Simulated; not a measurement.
# ZnNi: further runs on the relaxed cell, part 2 of 4

This session takes ZnNi and sets out to see whether it has a gap, which orbitals make up the states near it and how charge is shared, repeat the electronic structure at other levels of theory and relax it again with other functionals.

DFT PBE, scalar-relativistic, plane waves, PAW. Steps at another level of theory say so in their titles or inputs.

### Step 3. Level of theory: r2SCAN

input.yaml reads:

```yaml
crystal:
  lattice:
    - [2.7134435372, 0.0, 0.0]
    - [0.0, 2.7134435372, 0.0]
    - [0.0, 0.0, 3.2795748022]
  atoms:
    - { symbol: Zn, position: [0.5, 0.5, 0.5] }
    - { symbol: Ni, position: [0.0, 0.0, 0.0], spin: 2.0 }
basis:
  ecutwfc: 500
kpoints:
  mp_grid: { grid: [16, 16, 14] }
  band_path:
    path:
      - [[0.0, 0.0, 0.0], [0.0, 0.5, 0.0], [0.5, 0.5, 0.0], [0.0, 0.0, 0.0], [0.0, 0.0, 0.5], [0.0, 0.5, 0.5], [0.5, 0.5, 0.5], [0.0, 0.0, 0.5]]
      - [[0.0, 0.5, 0.0], [0.0, 0.5, 0.5]]
      - [[0.5, 0.5, 0.0], [0.5, 0.5, 0.5]]
    npoints: 14
hamiltonian:
  xc: r2scan
scf:
  occupations: { method: gaussian, width: 0.1 }
output:
  forces: true
  stress: true
  eigenvalues: true
  populations: true
  dos: { projected: true, de: 0.02, nscf_kmesh: { grid: [24, 24, 21] } }
  bader: true
magnetization:
  spin_polarized: true
```

Output:

```text
Warning: RAYON_NUM_THREADS=1 ignored (pool sized by the plan → 1); use --threads N
Engine: dft, aarch64-unknown-linux-gnu
Pseudopotentials: kind: paw
Pseudopotential: Zn, paw, valence charge 12, recommended cutoff 500 eV (meta_gga), Zn.paw
Pseudopotential: Ni, paw, valence charge 18, recommended cutoff 500 eV (meta_gga), Ni.paw
Functional definition: r2SCAN
  parameter k0 = 0.174
  parameter k1 = 0.065
  parameter a1 = 4.9479
  exchange = r2scan_x(k0 = k0, k1 = k1, a1 = a1)
  correlation = r2scan_c
Crystal: 2 atoms, lattice volume = 24.147 Å³
Basis set: ecut = 500 eV, 599 PW (Γ), exchange–correlation on 80×80×96 points (64 copies of the dense FFT grid, shifted against one another)
Bands: 20, of which v1, the nominal top of the filled ones, is band 15 counted from 1 (14 counted from 0)
Symmetry: 16 space group operations
Space group: P4/mmm (ITA 123), of the structure as read, at distance tolerance 2.9e-5 Å
Magnetic group: BNS 123.339 (UNI 999), of the structure as read, at distance tolerance 2.9e-5 Å
k-points: 360 of 3584
Non-local potential: Zn, projectors of the file, l = 0: 2, l = 1: 2, l = 2: 3, l = 3: 1
Non-local potential: Ni, projectors of the file, l = 0: 3, l = 1: 2, l = 2: 3, l = 3: 1
PAW form: soft (Blöchl's): semilocal exchange-correlation on the pseudo side does not see the compensation charge
PAW frozen core: Zn, regenerated for the run's functional (the file was generated under x = pbe(κ = 0.804, μ = 0.2195149727645171), c = pbe(β = 0.06672455060314922))
PAW frozen core: Ni, regenerated for the run's functional (the file was generated under x = pbe(κ = 0.804, μ = 0.2195149727645171), c = pbe(β = 0.06672455060314922))
PAW one-centre angular grid: Zn, 590 points (default); XC on 261 of its mesh's 2673 points in the sphere
PAW one-centre angular grid: Ni, 590 points (default); XC on 160 Gauss nodes
Initial density: superposition of atomic densities (chi_scale 0.1, normalization cell)
Starting moments: Σ|m| = 2 μB on 1 of 2 sites
Initial wavefunctions: pseudopotential atomic-orbital guess
Functional: x = r2scan, c = r2scan; τ floored in thin density (d = 2e-4 eV/Å³)
iter 1 solved again at ethr=2.95e-3 eV; its pass at ethr=3.10e-3 eV (dr2=8.84e-1 eV) is discarded
SCF iter   1: F=—  HF=-9169.360447 eV  |F-HF|=—  |Δ(HF+E_count)|=         —  Δρ=9.12e-2 (↑5.62e-2 ↓9.12e-2)  dr2=1.15e0  dr2_τ=1.41e-2  dr2_m=1.00e0  M=1.026 μB ∫|m|=1.295 μB  β_m=0.62  ethr=2.95e-3  ⟨swp⟩=3.2  Hψ=94105  notcnv=0
Mixer restart at iter 1: flushing history
preconditioner: auto → none  [metal: Δε(μ)=0.002 eV  Ē_g=12.659 eV  σ=0.100 eV  W_gap=0.01  n_scr=6 (ndim 8)  ℏωp=35.4 eV  f_vac=0.000  D(μ)=3.02/eV (n_scr^D=40)  sad-step TF]
SCF iter   2: F=—  HF=-9169.728954 eV  |F-HF|=—  |Δ(HF+E_count)|=   3.69e-1  Δρ=4.24e-2 (↑2.69e-2 ↓4.24e-2)  dr2=4.15e-1  dr2_τ=2.97e-3  dr2_m=2.12e-1  M=0.931 μB ∫|m|=1.237 μB  β_m=1.00  ethr=2.95e-3  ⟨swp⟩=3.5  Hψ=29244  notcnv=0  defer=24  κ⁻¹=1.0e0(r=1)
SCF iter   3: F=—  HF=-9170.511222 eV  |F-HF|=—  |Δ(HF+E_count)|=   7.82e-1  Δρ=3.77e-2 (↑9.99e-3 ↓3.77e-2)  dr2=3.48e-1  dr2_τ=4.87e-4  dr2_m=8.87e-2  M=0.670 μB ∫|m|=1.040 μB  β_m=1.00  ethr=1.38e-3  ⟨swp⟩=2.3  Hψ=23555  notcnv=0  defer=488  κ⁻¹=1.9e-1(r=2)
SCF iter   4: F=—  HF=-9170.698176 eV  |F-HF|=—  |Δ(HF+E_count)|=   1.87e-1  Δρ=3.04e-2 (↑9.79e-3 ↓3.04e-2)  dr2=2.17e-1  dr2_τ=2.98e-4  dr2_m=6.55e-2  M=0.623 μB ∫|m|=0.989 μB  β_m=1.00  ethr=1.16e-3  ⟨swp⟩=2.0  Hψ=21080  notcnv=0  defer=516  κ⁻¹=1.0e-2(r=3)
SCF iter   5: F=—  HF=-9171.277076 eV  |F-HF|=—  |Δ(HF+E_count)|=         —  Δρ=3.60e-2 (↑2.74e-2 ↓3.60e-2)  dr2=3.19e-2  dr2_τ=9.55e-4  dr2_m=2.17e-1  M=0.213 μB ∫|m|=0.480 μB  β_m=0.58  ethr=7.23e-4  ⟨swp⟩=3.7  Hψ=31009  notcnv=0  defer=514
Mixer restart at iter 5: flushing history
SCF iter   6: F=—  HF=-9171.284938 eV  |F-HF|=—  |Δ(HF+E_count)|=   7.86e-3  Δρ=2.48e-2 (↑2.48e-2 ↓2.22e-2)  dr2=6.90e-3  dr2_τ=4.91e-4  dr2_m=1.17e-1  M=0.147 μB ∫|m|=0.379 μB  β_m=0.56  ethr=1.06e-4  ⟨swp⟩=2.3  Hψ=27101  notcnv=0  defer=552  κ⁻¹=1.0e0(r=1)
SCF iter   7: F=—  HF=-9171.323089 eV  |F-HF|=—  |Δ(HF+E_count)|=   3.82e-2  Δρ=1.68e-2 (↑6.11e-3 ↓1.68e-2)  dr2=2.27e-2  dr2_τ=1.35e-4  dr2_m=2.77e-2  M=0.067 μB ∫|m|=0.231 μB  β_m=0.50  ethr=2.30e-5  ⟨swp⟩=2.2  Hψ=28760  notcnv=0  defer=549  κ⁻¹=7.1e-1(r=2)
SCF iter   8: F=—  HF=-9171.372246 eV  |F-HF|=—  |Δ(HF+E_count)|=   4.92e-2  Δρ=3.23e-3 (↑2.44e-3 ↓3.23e-3)  dr2=1.00e-3  dr2_τ=3.39e-5  dr2_m=1.43e-3  M=0.021 μB ∫|m|=0.104 μB  β_m=0.30  ethr=2.30e-5  ⟨swp⟩=2.0  Hψ=31113  notcnv=0  defer=547  κ⁻¹=5.0e-3(r=3)
SCF iter   9: F=—  HF=-9171.418103 eV  |F-HF|=—  |Δ(HF+E_count)|=   4.59e-2  Δρ=4.22e-3 (↑3.98e-3 ↓4.22e-3)  dr2=1.45e-4  dr2_τ=1.80e-5  dr2_m=3.56e-3  M=0.020 μB ∫|m|=0.102 μB  β_m=0.30  ethr=3.34e-6  ⟨swp⟩=2.1  Hψ=27757  notcnv=0  defer=547  κ⁻¹=6.6e-4(r=4)
SCF iter  10: F=—  HF=-9171.439864 eV  |F-HF|=—  |Δ(HF+E_count)|=   2.18e-2  Δρ=1.19e-3 (↑1.19e-3 ↓1.14e-3)  dr2=7.38e-5  dr2_τ=4.16e-6  dr2_m=2.60e-4  M=0.005 μB ∫|m|=0.046 μB  β_m=0.30  ethr=4.84e-7  ⟨swp⟩=3.0  Hψ=34883  notcnv=0  defer=549  κ⁻¹=2.8e-4(r=5)
SCF iter  11: F=—  HF=-9171.446417 eV  |F-HF|=—  |Δ(HF+E_count)|=   6.55e-3  Δρ=1.70e-3 (↑1.34e-3 ↓1.70e-3)  dr2=3.45e-5  dr2_τ=4.78e-6  dr2_m=5.08e-4  M=0.002 μB ∫|m|=0.024 μB  β_m=0.33  ethr=2.46e-7  ⟨swp⟩=3.0  Hψ=31251  notcnv=0  defer=552  κ⁻¹=8.4e-5(r=6)
SCF iter  12: F=—  HF=-9171.446833 eV  |F-HF|=—  |Δ(HF+E_count)|=   4.16e-4  Δρ=2.47e-4 (↑2.06e-4 ↓2.47e-4)  dr2=9.77e-6  dr2_τ=1.06e-7  dr2_m=8.07e-6  M=-0.001 μB ∫|m|=0.002 μB  β_m=0.30  ethr=1.15e-7  ⟨swp⟩=2.8  Hψ=26233  notcnv=0  defer=557  κ⁻¹=2.0e-5(r=7)
SCF iter  13: F=—  HF=-9171.446839 eV  |F-HF|=—  |Δ(HF+E_count)|=   5.73e-6  Δρ=1.84e-4 (↑1.48e-4 ↓1.84e-4)  dr2=3.00e-6  dr2_τ=6.50e-8  dr2_m=5.06e-6  M=-0.001 μB ∫|m|=0.001 μB  β_m=0.30  ethr=3.26e-8  ⟨swp⟩=2.1  Hψ=22575  notcnv=0  defer=555  κ⁻¹=6.6e-6(r=8)
SCF iter  14: F=—  HF=-9171.446878 eV  |F-HF|=—  |Δ(HF+E_count)|=   3.94e-5  Δρ=4.33e-5 (↑4.33e-5 ↓2.43e-5)  dr2=9.85e-8  dr2_τ=4.07e-9  dr2_m=2.30e-7  M=-0.000 μB ∫|m|=0.000 μB  β_m=0.42  ethr=9.99e-9  ⟨swp⟩=2.1  Hψ=25280  notcnv=0  defer=555  κ⁻¹=3.0e-7(r=8)
SCF iter  15: F=—  HF=-9171.446880 eV  |F-HF|=—  |Δ(HF+E_count)|=   2.18e-6  Δρ=1.36e-5 (↑1.36e-5 ↓9.86e-6)  dr2=2.32e-8  dr2_τ=5.34e-10  dr2_m=2.40e-8  M=-0.000 μB ∫|m|=0.000 μB  β_m=1.00  ethr=3.28e-10  ⟨swp⟩=2.7  Hψ=25768  notcnv=0  defer=555  κ⁻¹=1.8e-7(r=8)
SCF iter  16: F=—  HF=-9171.446880 eV  |F-HF|=—  |Δ(HF+E_count)|=   1.75e-7  Δρ=3.64e-6 (↑3.10e-6 ↓3.64e-6)  dr2=4.29e-9  dr2_τ=2.52e-11  dr2_m=5.95e-10  M=-0.000 μB ∫|m|=0.000 μB  β_m=1.00  ethr=7.74e-11  ⟨swp⟩=2.0  Hψ=25276  notcnv=0  defer=555  κ⁻¹=5.4e-7(r=8)
SCF iter  17: F=—  HF=-9171.446880 eV  |F-HF|=—  |Δ(HF+E_count)|=   3.90e-9  Δρ=1.92e-6 (↑1.56e-6 ↓1.92e-6)  dr2=9.17e-10  dr2_τ=9.96e-12  dr2_m=2.64e-10  M=-0.000 μB ∫|m|=0.000 μB  β_m=0.49  ethr=1.43e-11  ⟨swp⟩=2.1  Hψ=22278  notcnv=0  defer=555  κ⁻¹=1.7e-7(r=8)
SCF iter  18: F=—  HF=-9171.446880 eV  |F-HF|=—  |Δ(HF+E_count)|=   2.16e-8  Δρ=1.77e-6 (↑1.77e-6 ↓1.56e-6)  dr2=1.78e-9  dr2_τ=2.26e-12  dr2_m=4.18e-11  M=-0.000 μB ∫|m|=0.000 μB  β_m=0.86  ethr=3.06e-12  ⟨swp⟩=5.7  Hψ=63507  notcnv=0  κ⁻¹=4.5e-8(r=8)
SCF iter  19: F=-9171.446880 eV  HF=-9171.446880 eV  |F-HF|=2.91e-10  |Δ(HF+E_count)|=   3.55e-9  Δρ=9.55e-7 (↑5.02e-7 ↓9.55e-7)  dr2=3.72e-10  dr2_τ=5.98e-13  dr2_m=1.79e-11  M=-0.000 μB ∫|m|=0.000 μB  ethr=3.06e-12  ⟨swp⟩=3.1  Hψ=38793  notcnv=0
SCF 1 converged in 19 iterations: F = -9171.446880 eV  dr2 = 3.72e-10
WARN: the starting moments were not kept: the SCF closed with an absolute magnetisation of 4.4e-6 μB, where they sum to 2 μB in size (1 site). That is at most 0.1 of that sum. Measured as dr2_m measures the in/out step, that magnetisation stands 2.2e-11 eV from none, at or under the dr2_threshold of 1.0e-7 eV: it is no larger than a step whose dr2_m would equal this threshold. The system may hold no moment; this SCF shows only that its start led to no more than that. To try another start: raise the starting moments (crystal.atoms[].spin, magnetization.per_species, magnetization.initial_magnetization, or on a non-collinear deck that types none of these the spinor_matrix: blocks that start its atoms; where the total moment is fixed, keep their sum and leave initial_magnetization as it is; typed ones take the place of any that the run laid by itself, positive ones on a crystal's lanthanoids without a Hubbard term where scf.initial_density.shell_occupations: [] is typed) or, if the notice of its spin-set hold's release reads "site moments contracting" or "site moments show no strong build", lengthen the hold (scf.mixing.spin_hold: { on: { confirm: 4 } }). Each may lead to a state that holds a moment. A second SCF, from the converged charge density, with the starting moments and any scf.initial_density.shell_occupations laid on it anew, would have followed, and was not run: the deck does not ask for one (magnetization.retry_lost_moments is false, the default). To let it run, set magnetization.retry_lost_moments: true and run the deck again, where that key's refused combinations let it; where memory then withholds it, that run's warning says so.
this state was not tested for a lower state beside it, because the mixer in use, unlike msr1, does not test its closes by its own steps (another_mixer; see scf.mixing.algorithm and scf.lower_state_search)
NSCF: frozen V_eff on 129 k-points
NSCF: frozen V_eff on 1001 k-points
SCF converged after 19 iterations
Magnetization: -0.0000 μB (15.0000 up, 15.0000 down)
Absolute magnetization: 0.0000 μB (∫|ρ↑−ρ↓|, with the PAW one-centre terms)
Spin contamination: 0.0000 ħ² per cell (⟨S²⟩ above its minimum at these occupations)
Per-site moments (μB) at R_I (Å): [(-3.3933701139064495e-7, 1.0411266810348005), (1.1009802862413334e-6, 1.0411266810348005)]
Free energy (F): -9171.446880 eV
Harris-Foulkes:  -9171.446880 eV  (|F-HF|=2.91e-10)
Internal energy: -9171.443874 eV  (E = F + TS)
E sigma→0 (E₀):  -9171.445377 eV
Entropy (-TS):   -0.003006 eV (-1.503 meV/atom)
Fermi energy:    14.773623 eV
--- Per-component energies (eV) ---
  E_band       = -264.209219
  E_kinetic    = 415.350843
  E_local      = -5154.515011  (includes V_loc(G=0)·N_el)
  E_nonlocal   = 1258.806874
  E_hartree    = 2174.669961
  E_xc         = -203.477827
  E_vxc        = -171.827371  (∫ρ·V_xc dr)
  E_paw        = -3494.984250  (= ΣΔE_a)
  E_vpaw       = -973.212138  (= ΣTr[D̂ρ^β])
  E_aug_tail   = 0.000214  (compensation charges beyond the density's cutoff)
  E_vtau       = 11.846124  (kinetic-family band-sum trace: ∫τ·v_τ [+ j·A + Jᵃ·Aᵃ] dr)
  E_ewald      = -4166.811992
  E_core_change = -0.482687  (= ΣΔE_core)
  E_smearing   = -0.003006  (= −TS)
  E_closure    = 0.000000  (closes the sum)
  Σ components = -9171.446880   (vs F -9171.446880, Δ=0.00e0)
--- Forces (eV/Å), atoms counted from 1 ---
  atom   1  Zn     0.00000000     0.00000000     0.00000000
  atom   2  Ni    -0.00000000    -0.00000000     0.00000000
  max |Σ_I F_I| component: 9.27e-30 eV/Å
--- Stress (GPa, compression-positive) ---
       -6.357094       0.000000       0.000000
        0.000000      -6.357094       0.000000
        0.000000       0.000000      -7.142333
  P = ⅓ Tr σ = -6.6188 GPa (-66.188 kbar)
--- Band table (eV; the first three rows and the last of 720) ---
  k-point 0 ↑: bands = ["-91.6643", "-50.6203", "-50.5664", "-50.5664", "4.3301", "6.8578", "6.9564", "7.7513", "7.7513", "7.9275", "12.4738", "12.5959", "13.8746", "13.8746", "14.0791", "18.1821", "24.2495", "25.0235", "25.0235", "29.6805"]
  k-point 1 ↑: bands = ["-91.6642", "-50.6206", "-50.5664", "-50.5664", "4.4067", "6.8641", "6.9704", "7.7506", "7.7506", "7.9289", "12.4678", "12.5629", "13.8515", "13.8515", "14.0772", "17.6403", "24.9437", "25.1430", "25.1430", "29.7074"]
  k-point 2 ↑: bands = ["-91.6642", "-50.6213", "-50.5663", "-50.5663", "4.6338", "6.8816", "7.0121", "7.7487", "7.7487", "7.9327", "12.4414", "12.4507", "13.7877", "13.7877", "14.0721", "16.4918", "25.4951", "25.4951", "26.5624", "29.7879"]
  k-point 359 ↓: bands = ["-91.6570", "-50.6164", "-50.6086", "-50.6086", "6.9098", "7.1778", "7.1778", "7.9920", "8.2324", "11.4143", "11.6730", "11.6730", "14.0084", "14.6205", "20.3464", "20.3464", "20.4076", "20.4076", "20.4263", "20.9507"]
--- Löwdin populations: 2 sites ---
  site symbol       q [e]    m [muB]
     0     Zn     11.1890    -0.0000
     1     Ni     18.1474     0.0000
  spilling = 0.022121 (of n_electrons = 30.000000)
--- Bader charges: 2 sites ---
  site symbol  charge [e]  shift [e]    m [muB]
     0     Zn      0.2249     0.0021     0.0000
     1     Ni     -0.2249     0.0021     0.0000
  estimated error of the sums over rays = 6.0e-4 e
```

Run time: 2.6 min. Hardware: 1 thread of an Arm CPU, shared host; peak memory 0.77 GiB.

Site by site:

```csv
atom,Löwdin electrons,Bader charge (e),Bader volume (Å³)
Zn1,11.19,+0.22,11.6
Ni2,18.15,-0.22,12.5
```

The Löwdin counts miss 0.66 of the 30 electrons, which the atomic orbitals do not span, so they are no charges.

From bands.tsv, the levels nearest the Fermi level at the path's corners, in eV from the Fermi level:

| point | band 14 up | band 14 dn | band 15 up | band 15 dn | band 16 up | band 16 dn | band 17 up | band 17 dn |
| --- | --- | --- | --- | --- | --- | --- | --- | --- |
| Γ | -0.90 | -0.90 | -0.69 | -0.69 | 3.41 | 3.41 | 9.48 | 9.48 |
| X | -1.42 | -1.42 | -0.96 | -0.96 | 0.49 | 0.49 | 10.85 | 10.85 |
| M | -0.37 | -0.37 | -0.37 | -0.37 | -0.16 | -0.16 | 4.92 | 4.92 |
| Γ | -0.90 | -0.90 | -0.69 | -0.69 | 3.41 | 3.41 | 9.48 | 9.48 |
| Z | -1.33 | -1.33 | -0.96 | -0.96 | -0.73 | -0.73 | 14.70 | 14.70 |
| R | -1.15 | -1.15 | -0.94 | -0.94 | -0.69 | -0.69 | 3.16 | 3.16 |
| A | -0.15 | -0.15 | 5.57 | 5.57 | 5.57 | 5.57 | 5.63 | 5.63 |
| Z | -1.33 | -1.33 | -0.96 | -0.96 | -0.73 | -0.73 | 14.70 | 14.70 |
| X | -1.42 | -1.42 | -0.96 | -0.96 | 0.49 | 0.49 | 10.85 | 10.85 |
| R | -1.15 | -1.15 | -0.94 | -0.94 | -0.69 | -0.69 | 3.16 | 3.16 |
| M | -0.37 | -0.37 | -0.37 | -0.37 | -0.16 | -0.16 | 4.92 | 4.92 |
| A | -0.15 | -0.15 | 5.57 | 5.57 | 5.57 | 5.57 | 5.63 | 5.63 |

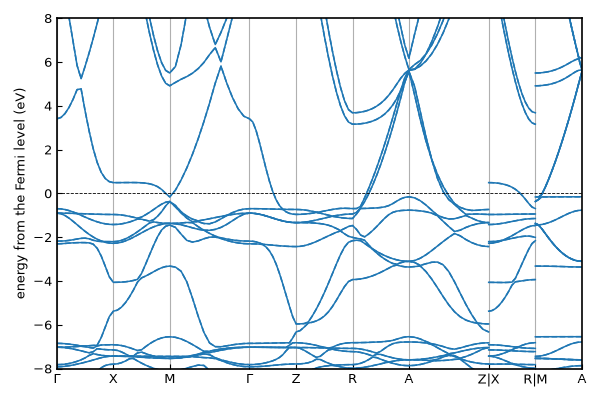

Bands along the path. Spin down is dashed. Deeper bands lie below the window drawn.

Counts of states by energy window (eV from the Fermi level), total and by projection:

```
from  to  total  Zn 4s  Zn 3d  Ni 4s  Ni 3d
  -8  -7   8.37   0.16   7.88   0.15   0.15
  -7  -6   1.83   0.13   1.57   0.09   0.03
  -6  -5   0.45   0.18   0.08   0.12   0.06
  -5  -4   0.54   0.18   0.05   0.11   0.16
  -4  -3   0.84   0.15   0.05   0.13   0.43
  -3  -2   2.88   0.06   0.07   0.13   2.36
  -2  -1   4.44   0.03   0.07   0.04   4.14
  -1   0   2.03   0.07   0.03   0.08   1.75
   0   1   0.74   0.06   0.01   0.12   0.38
   1   2   0.55   0.06   0.01   0.09   0.17
   2   3   0.37   0.04   0.00   0.05   0.07
   3   4   0.44   0.10   0.00   0.07   0.07
   4   5   0.58   0.11   0.00   0.12   0.06
   5   6   0.64   0.11   0.00   0.10   0.05
```

Below -8 eV lie 9 or so more states.

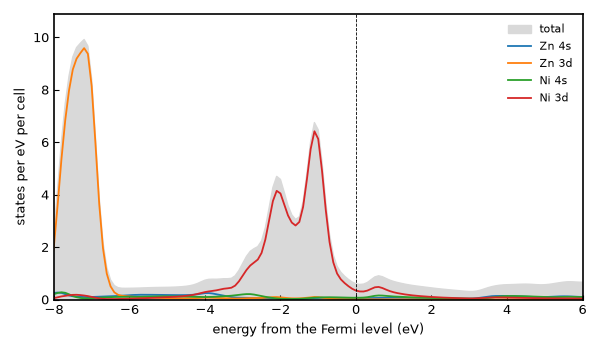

Total and projected density of states, smoothed over about 0.40 eV.

### Step 4. Level of theory: PBEsol

input.yaml: that of step 3 with these lines changed.

```diff
@@ -7,5 +7,5 @@
     - { symbol: Zn, position: [0.5, 0.5, 0.5] }
-    - { symbol: Ni, position: [0.0, 0.0, 0.0], spin: 2.0 }
+    - { symbol: Ni, position: [0.0, 0.0, 0.0] }
 basis:
-  ecutwfc: 500
+  ecutwfc: 420
 kpoints:
@@ -19,3 +19,3 @@
 hamiltonian:
-  xc: r2scan
+  xc: pbesol
 scf:
@@ -29,3 +29 @@
   bader: true
-magnetization:
-  spin_polarized: true
```

Output, cut to the lines that bear on the results:

```text
Warning: RAYON_NUM_THREADS=1 ignored (pool sized by the plan → 1); use --threads N
[...]
Pseudopotentials: kind: paw
Pseudopotential: Zn, paw, valence charge 12, recommended cutoff 420 eV (normal), Zn.paw
Pseudopotential: Ni, paw, valence charge 18, recommended cutoff 420 eV (normal), Ni.paw
Functional definition: PBEsol
[...]
Crystal: 2 atoms, lattice volume = 24.147 Å³
[...]
  k-point 0: bands = ["-87.7204", "-48.2989", "-48.2435", "-48.2435", "4.7226", "7.2062", "7.3060", "8.0679", "8.0679", "8.2508", "12.5152", "12.6963", "13.9453", "13.9453", "14.2015", "17.9735", "23.9037", "24.4429", "24.4429"]
[...]
--- Löwdin populations: 2 sites ---
  site symbol       q [e]
     0     Zn     11.1969
     1     Ni     18.1376
  spilling = 0.022184 (of n_electrons = 30.000000)
--- Bader charges: 2 sites ---
  site symbol  charge [e]  shift [e]
     0     Zn      0.2071     0.0019
     1     Ni     -0.2071     0.0019
  estimated error of the sums over rays = 3.8e-4 e
```

Wall time 38 s (1 thread of an Arm CPU, shared host); peak memory 0.51 GiB.

By site:

```csv
atom,Löwdin electrons,Bader charge (e),Bader volume (Å³)
Zn1,11.20,+0.21,11.7
Ni2,18.14,-0.21,12.5
```

The Löwdin counts miss 0.67 of the 30 electrons, which the atomic orbitals do not span, so they are no charges.

bands.tsv at the labelled points (eV, zero at the Fermi level; the bands nearest the Fermi level):

```tsv
point	band 12	band 13	band 14	band 15	band 16	band 17	band 18	band 19
Γ	-2.11	-0.86	-0.86	-0.60	3.17	9.10	9.64	9.64
X	-2.22	-2.17	-1.33	-0.93	0.42	10.33	10.54	11.49
M	-1.30	-1.30	-0.37	-0.37	-0.23	4.64	5.20	12.32
Γ	-2.11	-0.86	-0.86	-0.60	3.17	9.10	9.64	9.64
Z	-2.42	-1.30	-1.30	-0.95	-0.64	13.93	13.93	15.25
R	-1.94	-1.40	-1.04	-0.90	-0.69	2.96	3.43	17.02
A	-3.01	-0.76	-0.22	5.07	5.37	5.37	5.41	5.41
Z	-2.42	-1.30	-1.30	-0.95	-0.64	13.93	13.93	15.25
X	-2.22	-2.17	-1.33	-0.93	0.42	10.33	10.54	11.49
R	-1.94	-1.40	-1.04	-0.90	-0.69	2.96	3.43	17.02
M	-1.30	-1.30	-0.37	-0.37	-0.23	4.64	5.20	12.32
A	-3.01	-0.76	-0.22	5.07	5.37	5.37	5.41	5.41
```

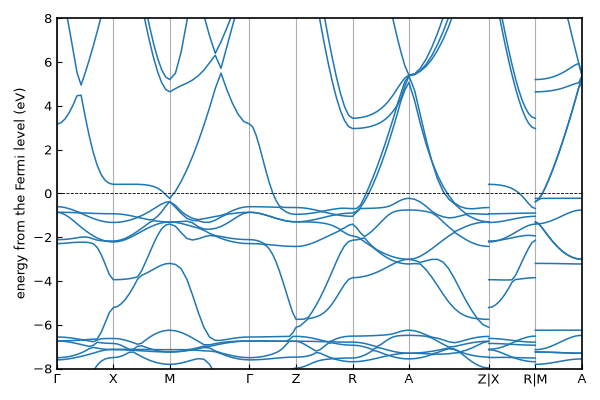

Bands along the path. Deeper bands lie below the window drawn.

States per cell in windows of 1 eV, from dos.tsv and pdos.tsv (zero at the Fermi level):

```csv
from,to,total,Zn 4s,Zn 3d,Ni 4s,Ni 3d
-8,-7,5.44,0.21,4.90,0.19,0.11
-7,-6,4.90,0.12,4.62,0.07,0.07
-6,-5,0.47,0.18,0.11,0.11,0.05
-5,-4,0.52,0.18,0.06,0.12,0.13
-4,-3,0.79,0.18,0.06,0.13,0.37
-3,-2,2.73,0.06,0.07,0.15,2.20
-2,-1,4.25,0.03,0.07,0.04,3.92
-1,0,2.50,0.07,0.04,0.09,2.20
0,1,0.78,0.07,0.01,0.13,0.39
1,2,0.55,0.07,0.01,0.09,0.16
2,3,0.37,0.04,0.00,0.05,0.06
3,4,0.54,0.13,0.00,0.10,0.08
4,5,0.60,0.11,0.00,0.12,0.06
```

The solved bands begin to run out at 5.4 eV, so nothing above is shown.

A further 8 or so states lie below the table's range.

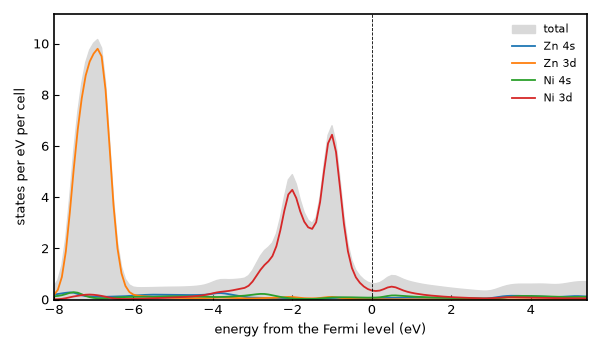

Total and projected density of states, smoothed over about 0.40 eV.

### Step 5. Comparison of the levels of theory

```csv
level,gap (eV),pressure (GPa),CPU time,against the first
PBE,0.00,0.0,37 s,× 1
r2SCAN,0.00,-6.6,2.6 min,× 4.2
PBEsol,0.00,-7.9,38 s,× 1
```

All at the geometry relaxed with the first.

(Continued in part 3 of 4.)
